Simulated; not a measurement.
**TlCl2O2: from a guess to a relaxed structure**

Aim: relax a trial structure of TlCl2O2 and see where it ends.

Computed with an electronic-structure code (DFT PBE, scalar-relativistic, plane waves, PAW, unless a step's input says otherwise).

## Step 1: The system as given

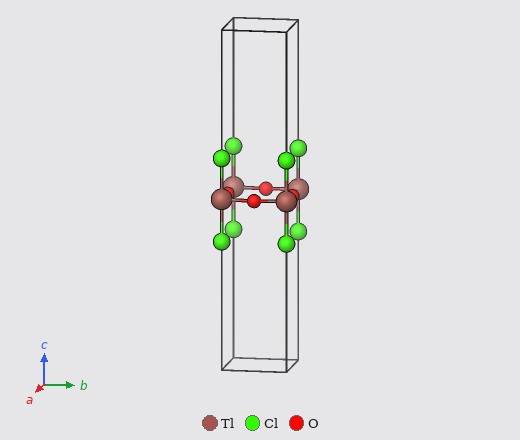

Start, viewed slightly off an axis; thallium brown, chlorine green, oxygen red. Atoms on the faces are drawn again on the opposite ones.

Structure file:

```cif
data_structure
_symmetry_space_group_name_H-M 'P4mm'
_symmetry_Int_Tables_number 99
_cell_length_a 3.6145
_cell_length_b 3.6145
_cell_length_c 19.0000
_cell_angle_alpha 90.000
_cell_angle_beta 90.000
_cell_angle_gamma 90.000
_cell_volume 248.23
loop_
_atom_site_label
_atom_site_type_symbol
_atom_site_symmetry_multiplicity
_atom_site_Wyckoff_symbol
_atom_site_fract_x
_atom_site_fract_y
_atom_site_fract_z
_atom_site_occupancy
Tl1 Tl 1 a 0.00000 0.00000 0.50235 1
Cl1 Cl 1 a 0.00000 0.00000 0.37762 1
Cl2 Cl 1 a 0.00000 0.00000 0.62238 1
O1 O 2 c 0.00000 0.50000 0.50014 1
```

The cell is invented: species swapped into a sheet modelled on a layer of WCl2O2, with Tl on the W sites. Lengths come from tabulated atomic sizes and are only a guess.

Only a and b are periodic; c spans vacuum, so the box's volume, pressure and space group aren't properties of the sheet.

## Step 2: The guess as it stands, on a coarse mesh

input.yaml

```yaml
crystal:
  lattice:
    - [3.61449957, 0.0, 0.0]
    - [0.0, 3.61449957, 0.0]
    - [0.0, 0.0, 19.0]
  atoms:
    - { symbol: Tl, position: [0.0, 0.0, 0.50235131] }
    - { symbol: Cl, position: [0.0, 0.0, 0.37762032] }
    - { symbol: Cl, position: [0.0, 0.0, 0.62237968] }
    - { symbol: O, position: [0.0, 0.5, 0.50013597] }
    - { symbol: O, position: [0.5, 0.0, 0.50013597] }
  periodic: [true, true, false]
basis:
  ecutwfc: 420
kpoints:
  mp_grid: { grid: [6, 6, 1] }
hamiltonian:
  xc: pbe
scf:
  occupations: { method: gaussian, width: 0.1 }
  lower_state_search: "off"
output:
  forces: true
  stress: true
  eigenvalues: true
```

On the command line:

```console
dft run input.yaml --threads 1 --pin off --max-ram 2560MiB --backend cpu --events-out ev --progress --plain --runs-dir out
```

Standard output, cut to the lines that bear on the results:

```text
[...]
SCF converged after 18 iterations
Free energy (F): -14725.790138 eV
[...]
E sigma→0 (E₀):  -14725.761400 eV
Entropy (-TS):   -0.057478 eV (-11.496 meV/atom)
Fermi energy:    -7.719792 eV
[...]
--- Forces (eV/Å), atoms counted from 1 ---
  atom   1  Tl     0.00000000     0.00000000    -0.72154000
  atom   2  Cl     0.00000000     0.00000000    -2.21584724
  atom   3  Cl    -0.00000000     0.00000000     3.48691159
  atom   4  O      0.00000000     0.00000000    -0.27476728
  atom   5  O     -0.00000000     0.00000000    -0.27476728
[...]
--- 2D stress c σ (N/m, compression-positive) ---
       34.475162       0.000000       0.000000
        0.000000      34.475162       0.000000
        0.000000       0.000000       0.000000
  P = ½ c Tr σ = 34.4752 N/m
--- Band table (eV; the first three rows and the last of 10) ---
  k-point 0: bands = ["-27.7267", "-27.2466", "-22.0254", "-21.2126", "-18.5146", "-18.4780", "-18.4780", "-17.2371", "-13.8575", "-12.9513", "-12.9513", "-11.8342", "-9.0388", "-8.9018", "-8.8893", "-8.8893", "-8.5575", "-7.8935", "-7.8935", "-7.8170", "-7.8170", "-1.5309 (-1.5310°)", [...]
  ° read free of the cell's end (the report's vacuum.weakly_bound_levels)
```

It took 43 s on 1 thread of Intel Xeon at 2.50GHz (Skylake/Cascade Lake), shared host; peak memory 0.52 GiB.

The probe gives largest force 3.49 eV/Å, gap on this mesh none (metal). A guess like this is first relaxed loosely on the coarse mesh.

[end of part 1 of 4]
